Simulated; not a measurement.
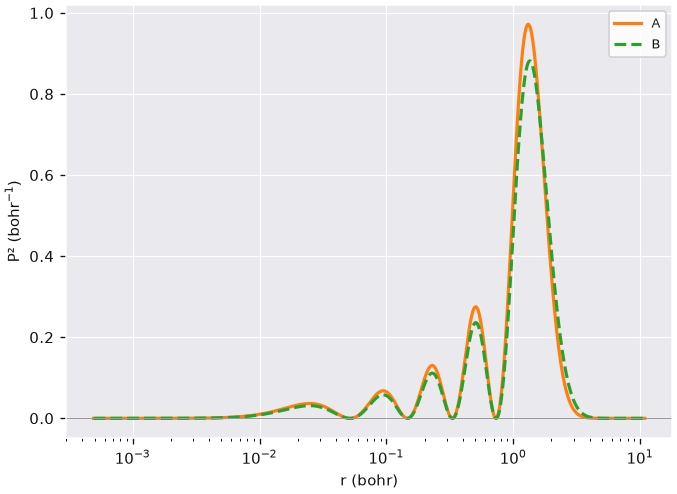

Two charge states of nobelium were computed: No³⁺ in [Rn] 5f12 7p1 (high spin); No⁺ in [Rn] 5f14 7s1 (high spin). Theory: scalar-relativistic Kohn-Sham, LDA (Slater exchange, Perdew-Wang correlation), spin-polarised, spherical densities, finite nucleus (computed with the in-house radial solver).

The plot shows P² of the 6p up orbital in both runs (large components where relativistic).

**Which curve belongs to which run?**

A is No³⁺ in [Rn] 5f12 7p1 (high spin) (⟨r⟩ = 1.47 bohr, eigenvalue −62.1 eV); B is No⁺ in [Rn] 5f14 7s1 (high spin) (⟨r⟩ = 1.56 bohr, eigenvalue −33.0 eV). Fewer electrons screen less, so the orbital shrinks.

Of two timed runs behind this, the shorter needed 0.28 s of wall time and the longer 0.29 s, on one thread (processor not recorded).
